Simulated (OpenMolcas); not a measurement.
## Run report: Co²⁺, multiconfigurational calculation

- system: Co²⁺, among 2 point charges of −1.5 e at 1.69 Å, linear (D∞h), whose field is part of the energies.
- method: state-averaged CASSCF, active space 7 electrons in the shell 3d, basis ANO-RCC-VDZP, DKH2 scalar Hamiltonian, spin-orbit coupling by RASSI with atomic mean-field integrals (OpenMolcas)

## Input
```
&GATEWAY
Coord
1

Co 0.0 0.0 0.0
Basis=ANO-RCC-VDZP
Group=XYZ
NoMove
AngMom=0.0 0.0 0.0
AMFI
XField
1 Angstrom 0
0.000000 0.000000 1.690000 -1.500000
&SEWARD
&RASSCF
FileOrb=start.orb
Symmetry=1
Spin=4
nActEl=7 0 0
Inactive=3 6
Ras2=5 0
CIRoot=10 10 1
SDav=10
CIMx=300
Iter=120 100
PrWF=0.3
OrbListing=Nothing
MaxOrb=0
>>> COPY $Project.JobIph JOB001
&RASSCF
FileOrb=start.orb
Symmetry=1
Spin=2
nActEl=7 0 0
Inactive=3 6
Ras2=5 0
CIRoot=40 40 1
SDav=40
CIMx=300
Iter=120 100
PrWF=0.3
OrbListing=Nothing
MaxOrb=0
>>> COPY $Project.JobIph JOB002
&RASSI
NrOfJobIphs=2 10 40
1 2 3 4 5 6 7 8 9 10
1 2 3 4 5 6 7 8 9 10 11 12 13 14 15 16 17 18 19 20 21 22 23 24 25 26 27
28 29 30 31 32 33 34 35 36 37 38 39 40
IphNames
JOB001
JOB002
EJob
SpinOrbit
DIPRint=1.0
SOCoupling=1000.0
Subsets=2
Property=9
'ANGMOM' 1 'ANGMOM' 2 'ANGMOM' 3 'MLTPL  1' 1 'MLTPL  1' 2 'MLTPL  1' 3
'AMFI' 1 'AMFI' 2 'AMFI' 3
SOProperty=3
'ANGMOM' 1 'ANGMOM' 2 'ANGMOM' 3
```

The file start.orb holds starting orbitals from an earlier step. A driver script formed the levels outside the program, from RASSI's spin-orbit matrix and the active-space energies, averaged over the components of each term or state.

Run as:
```bash
OMP_NUM_THREADS=1 MOLCAS_MEM=1689 MOLCAS_PROJECT=a pymolcas a.inp > a.log  # once for each step of the input, in one work folder
```

## Output (extracts)
```
--- SEWARD ---
Basis set label: CO.ANO-RCC...5S4P2D1F.

      Electronic valence basis set:
      ------------------
      Associated Effective Charge  27.000000 au
      Associated Actual Charge     27.000000 au
      Nuclear Model: Point charge

      Shell  nPrim  nBasis  Cartesian Spherical Contaminant
         s      21       5        X
         p      15       4        X
         d      10       2                 X
         f       6       1                 X
                  Relativistic Douglas-Kroll-Hess integrals:
                    - DKH order of Hamiltonian: 2
                    - DKH order of Properties : 0
                  Atomic mean-field integrals
--- RASSCF ---
Wave function specifications:
      -----------------------------

      Number of closed shell electrons          18
      Number of electrons in active shells       7
      Max number of holes in RAS1 space          0
      Max nr of electrons in RAS3 space          0
      Number of inactive orbitals                9
      Number of active orbitals                  5
      Number of secondary orbitals              20
      Spin quantum number                      1.5
      State symmetry                             1
Orbital specifications:
      -----------------------

      Symmetry species                           1   2
                                                ag  au
      Frozen orbitals                            0   0
      Inactive orbitals                          3   6
      Active orbitals                            5   0
      RAS1 orbitals                              0   0
      RAS2 orbitals                              5   0
      RAS3 orbitals                              0   0
      Secondary orbitals                         7  13
      Deleted orbitals                           0   0
      Number of basis functions                 15  19
      Number of CSFs                            10
      Number of root(s) required                10
      Iter CI   SX   CI       RASSCF       Energy    max ROT     max BLB   max BLB  Level Ln srch  Step   QN
          iter iter root      energy       change     param      element    value   shift minimum  type update
 Nr of preliminary CI iterations:   1
      Total energies have been shifted. Add                -1000.00 au
        1   1    7    0  -392.81091106    0.00E+00  -1.04E-01*   6  13 1  3.04E-01*  0.00   0.00    SX    NO
        2   1    7    0  -392.85422924   -4.33E-02*  7.55E-02    4  10 2  2.22E-01*  0.24   0.00    SX    NO
        3   1    7    0  -392.87206114   -1.78E-02* -5.15E-02    6  12 2 -1.68E-01*  0.01   0.00    SX    NO
        4   1    7    0  -392.87547554   -3.41E-03*  4.76E-02    5  11 2  1.43E-01*  0.20   0.00    SX    NO
        5   1    7    0  -392.88127800   -5.80E-03*  1.94E-02    6  12 2 -1.26E-01*  0.03   0.55    LS   YES
        6   1    6    0  -392.89306373   -1.18E-02*  7.21E-03    6  12 2 -1.61E-02*  0.10   1.10    QN   YES
        7   1    6    0  -392.89328273   -2.19E-04*  5.60E-03    6   9 1  2.91E-03*  0.10   1.30    QN   YES
        8   1    6    0  -392.89331406   -3.13E-05* -1.79E-03    6  13 1 -1.25E-03*  0.10   1.25    QN   YES
        9   1    5    0  -392.89331669   -2.63E-06* -1.10E-04    6  12 2  3.12E-04*  0.10   1.11    QN   YES
       10   1    4    0  -392.89331675   -5.98E-08* -1.36E-05    6  12 2  3.65E-05   0.10   1.08    QN   YES
       11   1    3    0  -392.89331675   -8.19E-10  -2.36E-06    6  13 1 -1.69E-06   0.10   1.07    QN   YES
      Convergence after 11 iterations
       12   1    3    0  -392.89331675   -1.14E-11  -2.36E-06    4  10 2 -3.41E-07   0.10   1.07    QN   YES
      Natural orbitals and occupation numbers for root  1
      sym 1:   1.500000   1.500000   1.000000   1.500000   1.500000
      Natural orbitals and occupation numbers for root  2
      sym 1:   1.500000   1.500000   1.000000   1.500000   1.500000
      Natural orbitals and occupation numbers for root  3
      sym 1:   1.757547   1.242453   1.242453   1.000000   1.757547
::    RASSCF root number  1 Total energy:  -1392.93408070
::    RASSCF root number  2 Total energy:  -1392.93408070
::    RASSCF root number  3 Total energy:  -1392.93155047
::    RASSCF root number  4 Total energy:  -1392.91800806
::    RASSCF root number  5 Total energy:  -1392.91800806
::    RASSCF root number  6 Total energy:  -1392.91651799
::    RASSCF root number  7 Total energy:  -1392.91651799
::    RASSCF root number  8 Total energy:  -1392.85350332
::    RASSCF root number  9 Total energy:  -1392.80545011
::    RASSCF root number 10 Total energy:  -1392.80545011
--- RASSCF ---
Wave function specifications:
      -----------------------------

      Number of closed shell electrons          18
      Number of electrons in active shells       7
      Max number of holes in RAS1 space          0
      Max nr of electrons in RAS3 space          0
      Number of inactive orbitals                9
      Number of active orbitals                  5
      Number of secondary orbitals              20
      Spin quantum number                      0.5
      State symmetry                             1
Orbital specifications:
      -----------------------

      Symmetry species                           1   2
                                                ag  au
      Frozen orbitals                            0   0
      Inactive orbitals                          3   6
      Active orbitals                            5   0
      RAS1 orbitals                              0   0
      RAS2 orbitals                              5   0
      RAS3 orbitals                              0   0
      Secondary orbitals                         7  13
      Deleted orbitals                           0   0
      Number of basis functions                 15  19
      Number of CSFs                            40
      Number of root(s) required                40
      Iter CI   SX   CI       RASSCF       Energy    max ROT     max BLB   max BLB  Level Ln srch  Step   QN
          iter iter root      energy       change     param      element    value   shift minimum  type update
 Nr of preliminary CI iterations:   1
      Total energies have been shifted. Add                -1000.00 au
        1   1    7    0  -392.77332055    0.00E+00  -7.02E-03    8  15 1 -1.27E-02*  0.09   0.00    SX    NO
        2   1    7    0  -392.77350628   -1.86E-04*  4.77E-03    6  12 2 -1.89E-02*  0.07   0.00    SX    NO
        3   1    7    0  -392.77352801   -2.17E-05* -4.51E-03    4  11 2  1.47E-02*  0.08   0.00    SX    NO
        4   1    7    0  -392.77354567   -1.77E-05* -4.44E-03    6  12 2 -1.49E-02*  0.07   0.00    SX    NO
        5   1    7    0  -392.77355568   -1.00E-05* -2.16E-03    6  12 2  1.42E-02*  0.08   0.51    LS   YES
        6   1    5    0  -392.77372903   -1.73E-04* -2.36E-04    6   9 1  1.79E-04*  0.08   1.01    QN   YES
        7   1    5    0  -392.77372921   -1.81E-07* -1.38E-04    6   9 1  7.09E-05   0.08   1.58    LS   YES
        8   1    5    0  -392.77372924   -2.84E-08*  3.74E-05    6  12 2 -8.84E-05   0.07   1.00    QN   YES
        9   1    4    0  -392.77372926   -1.35E-08* -7.03E-06    8  15 1  1.27E-05   0.08   1.18    QN   YES
       10   1    2    0  -392.77372926   -3.85E-10   2.35E-07    5  10 2  1.54E-06   0.08   1.02    QN   YES
      Convergence after 10 iterations
       11   1    2    0  -392.77372926    4.55E-13   2.35E-07    6  12 2  2.79E-07   0.08   1.02    QN   YES
      Natural orbitals and occupation numbers for root  1
      sym 1:   1.707771   1.760644   0.563232   1.228985   1.739368
      Natural orbitals and occupation numbers for root  2
      sym 1:   1.228985   1.707771   0.563232   1.760644   1.739368
      Natural orbitals and occupation numbers for root  3
      sym 1:   1.844504   1.817560   0.377471   1.817560   1.142905
::    RASSCF root number  1 Total energy:  -1392.85365590
::    RASSCF root number  2 Total energy:  -1392.85365590
::    RASSCF root number  3 Total energy:  -1392.85198340
::    RASSCF root number  4 Total energy:  -1392.85198340
::    RASSCF root number  5 Total energy:  -1392.84885440
::    RASSCF root number  6 Total energy:  -1392.84672628
::    RASSCF root number  7 Total energy:  -1392.84229392
::    RASSCF root number  8 Total energy:  -1392.84229392
::    RASSCF root number  9 Total energy:  -1392.84056557
::    RASSCF root number 10 Total energy:  -1392.84056557
::    RASSCF root number 11 Total energy:  -1392.83496728
::    RASSCF root number 12 Total energy:  -1392.83496728
::    RASSCF root number 13 Total energy:  -1392.82853968
::    RASSCF root number 14 Total energy:  -1392.82853968
::    RASSCF root number 15 Total energy:  -1392.82533111
::    RASSCF root number 16 Total energy:  -1392.82533111
::    RASSCF root number 17 Total energy:  -1392.81096728
::    RASSCF root number 18 Total energy:  -1392.81096728
::    RASSCF root number 19 Total energy:  -1392.81037956
::    RASSCF root number 20 Total energy:  -1392.81037956
::    RASSCF root number 21 Total energy:  -1392.79726056
::    RASSCF root number 22 Total energy:  -1392.78888683
::    RASSCF root number 23 Total energy:  -1392.78888683
::    RASSCF root number 24 Total energy:  -1392.78603140
::    RASSCF root number 25 Total energy:  -1392.78603140
::    RASSCF root number 26 Total energy:  -1392.78287537
::    RASSCF root number 27 Total energy:  -1392.76311002
::    RASSCF root number 28 Total energy:  -1392.76311002
::    RASSCF root number 29 Total energy:  -1392.72305877
::    RASSCF root number 30 Total energy:  -1392.71851463
--- RASSI ---
SPIN-FREE ENERGIES:
  (Shifted by EMIN (a.u.) =      -1392.9340806955)

 SF State       Relative EMIN(au)   Rel lowest level(eV)    D:o, cm**(-1)      L_eff

     1             0.0000000000        0.0000000000              0.0000         3.0
     2             0.0000000000        0.0000000000              0.0000         3.0
     3             0.0025302253        0.0688509371            555.3203         2.5
     4             0.0160726388        0.4373587824           3527.5365         2.9
     5             0.0160726388        0.4373587824           3527.5365         2.9
     6             0.0175627044        0.4779055324           3854.5681         3.0
     7             0.0175627044        0.4779055324           3854.5681         3.0
    11             0.0804247946        2.1884701489          17651.2021         4.1
    12             0.0804247946        2.1884701489          17651.2021         4.1
     8             0.0805773784        2.1926221674          17684.6904         1.8
    13             0.0820972960        2.2339812304          18018.2738         3.8
    14             0.0820972960        2.2339812304          18018.2738         3.8
    15             0.0852262919        2.3191255480          18705.0090         4.7
    16             0.0873544111        2.3770346207          19172.0772         3.9
    17             0.0917867714        2.4976452902          20144.8678         4.1
    18             0.0917867714        2.4976452902          20144.8678         4.1
    19             0.0935151272        2.5446762454          20524.1981         4.2
    20             0.0935151272        2.5446762454          20524.1981         4.2
    21             0.0991134112        2.6970133139          21752.8794         4.2
    22             0.0991134112        2.6970133139          21752.8794         4.2
    23             0.1055410120        2.8719172415          23163.5747         1.9
    24             0.1055410120        2.8719172415          23163.5747         1.9
    25             0.1087495903        2.9592271058          23867.7762         4.1
    26             0.1087495903        2.9592271058          23867.7762         4.1
    27             0.1231134146        3.3500866760          27020.2713         3.2
    28             0.1231134146        3.3500866760          27020.2713         3.2
    29             0.1237011313        3.3660792640          27149.2602         4.8
    30             0.1237011313        3.3660792640          27149.2602         4.8
    10             0.1286305839        3.5002165013          28231.1500         1.2
     9             0.1286305839        3.5002165013          28231.1500         1.2
    31             0.1368201367        3.7230655862          30028.5491         1.3
    32             0.1451938625        3.9509262725          31866.3694         2.3
    33             0.1451938625        3.9509262725          31866.3694         2.3
    34             0.1480492942        4.0286265280          32493.0643         4.9
    35             0.1480492942        4.0286265280          32493.0643         4.9
    36             0.1512053275        4.1145065703          33185.7335         2.0
    37             0.1709706725        4.6523490066          37523.7253         5.0
    38             0.1709706725        4.6523490066          37523.7253         5.0
    39             0.2110219247        5.7421990992          46313.9591         3.1
    40             0.2155660621        5.8658513770          47311.2820         3.0
Eigenvalues of complex Hamiltonian:
   -----------------------------------
  (Shifted by EMIN (a.u.) =      -1392.9340806955)

 SO State       Relative EMIN(au)   Rel lowest level(eV)    D:o, cm**(-1)     J-value

     1            -0.0038273341        0.0000000000              0.0000         1.7
     2            -0.0038273341        0.0000000000              0.0000         1.7
     3            -0.0015152425        0.0629152182            507.4455         2.3
     4            -0.0015152425        0.0629152182            507.4455         2.3
     5             0.0008463085        0.1271762937           1025.7460         2.3
     6             0.0008463085        0.1271762937           1025.7460         2.3
     7             0.0016666022        0.1494976236           1205.7797         3.5
     8             0.0016666022        0.1494976236           1205.7797         3.5
     9             0.0019943185        0.1584152389           1277.7051         3.0
    10             0.0019943185        0.1584152389           1277.7051         3.0
    11             0.0032753893        0.1932749507           1558.8676         1.9
    12             0.0032753893        0.1932749507           1558.8676         1.9
    13             0.0133810729        0.4682646089           3776.8088         3.5
    14             0.0133810729        0.4682646089           3776.8088         3.5
    15             0.0143444623        0.4944797705           3988.2483         3.6
    16             0.0143444623        0.4944797705           3988.2483         3.6
    17             0.0152133544        0.5181235305           4178.9481         2.4
    18             0.0152133544        0.5181235305           4178.9481         2.4
    19             0.0155744884        0.5279504874           4258.2079         3.5
    20             0.0155744884        0.5279504874           4258.2079         3.5
    21             0.0174169502        0.5780864263           4662.5815         2.7
    22             0.0174169502        0.5780864263           4662.5815         2.7
    23             0.0182789472        0.6015425584           4851.7679         2.0
    24             0.0182789472        0.6015425584           4851.7679         2.0
    25             0.0199424768        0.6468095059           5216.8705         1.9
    26             0.0199424768        0.6468095059           5216.8705         1.9
    27             0.0209027419        0.6729396504           5427.6243         1.9
    28             0.0209027419        0.6729396504           5427.6243         1.9
    29             0.0776759839        2.2178182681          17887.9107         4.1
    30             0.0776759839        2.2178182681          17887.9107         4.1
    31             0.0799998726        2.2810545006          18397.9453         3.5
    32             0.0799998726        2.2810545006          18397.9453         3.5
    33             0.0801228130        2.2843998783          18424.9276         2.1
    34             0.0801228130        2.2843998783          18424.9276         2.1
    35             0.0801745314        2.2858072071          18436.2785         2.5
    36             0.0801745314        2.2858072071          18436.2785         2.5
    37             0.0808203133        2.3033798283          18578.0112         4.5
    38             0.0808203133        2.3033798283          18578.0112         4.5
    39             0.0846145285        2.4066256836          19410.7452         4.0
    40             0.0846145285        2.4066256836          19410.7452         4.0
    41             0.0849266993        2.4151202850          19479.2588         3.2
Weights of the five most important spin-orbit-free states for each spin-orbit state.

 SO State  Total energy (au)           Spin-free states, spin, and weights
 -------------------------------------------------------------------------------------------------------
    1        -0.003827       1 1.5  0.4994    2 1.5  0.4994   26 0.5  0.0006   25 0.5  0.0006   35 0.5  0.0000
    2        -0.003827       2 1.5  0.4994    1 1.5  0.4994   26 0.5  0.0006   25 0.5  0.0006   35 0.5  0.0000
    3        -0.001515       1 1.5  0.4935    2 1.5  0.4935    7 1.5  0.0061    6 1.5  0.0061   17 0.5  0.0002
    4        -0.001515       1 1.5  0.4935    2 1.5  0.4935    7 1.5  0.0061    6 1.5  0.0061   17 0.5  0.0002
    5         0.000846       2 1.5  0.4903    1 1.5  0.4903    7 1.5  0.0088    6 1.5  0.0088    5 1.5  0.0003
    6         0.000846       2 1.5  0.4903    1 1.5  0.4903    7 1.5  0.0088    6 1.5  0.0088    4 1.5  0.0003
    7         0.001667       3 1.5  0.9504    4 1.5  0.0237    5 1.5  0.0237   16 0.5  0.0008    6 1.5  0.0003
    8         0.001667       3 1.5  0.9504    5 1.5  0.0237    4 1.5  0.0237   16 0.5  0.0008    6 1.5  0.0003
    9         0.001994       3 1.5  0.9678    4 1.5  0.0131    5 1.5  0.0131    2 1.5  0.0014    1 1.5  0.0014
   10         0.001994       3 1.5  0.9678    5 1.5  0.0131    4 1.5  0.0131    2 1.5  0.0014    1 1.5  0.0014
   11         0.003275       1 1.5  0.4900    2 1.5  0.4900    6 1.5  0.0069    7 1.5  0.0069    3 1.5  0.0036
   12         0.003275       1 1.5  0.4900    2 1.5  0.4900    6 1.5  0.0069    7 1.5  0.0069    3 1.5  0.0036
```

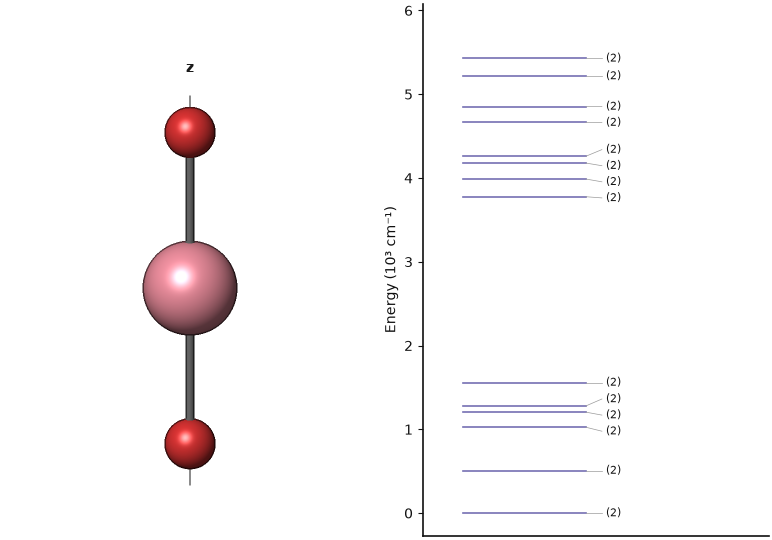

Co²⁺ (3d⁷) among 2 point charges of −1.5 e at 1.69 Å, arranged as: linear (D∞h), with its levels. Labels give the representation in O, Td, D4 or D3 as the site allows (double group for half-integer spin) where it could be assigned and, in brackets, the degeneracy; spin-free states, where drawn, share the zero of the spin-orbit levels. The ground level is a Kramers doublet, 100 % from states of spin multiplicity 4. Its principal g values are 0.00, 0.00 and 12.00, easy-axis. The next level lies at 507 cm⁻¹.

## Results in brief

| quantity | value |
| --- | --- |
| outcome | converged |
| energy of the lowest spin-free term | −1392.93408 hartree |
| energy of the lowest spin-orbit level | −1392.93791 hartree |
| largest spread among components of a term | 0.0 cm⁻¹ |
| hardware | 1 CPU thread, shared host |
| wall time | 9.8 s |

## Notes

Without dynamic correlation the splittings between terms come out too large, often by 20 to 50 %. Caveats: point charges lack covalency, field too small at true ligand charges; small active space favours high spin, ground spin may be wrong.
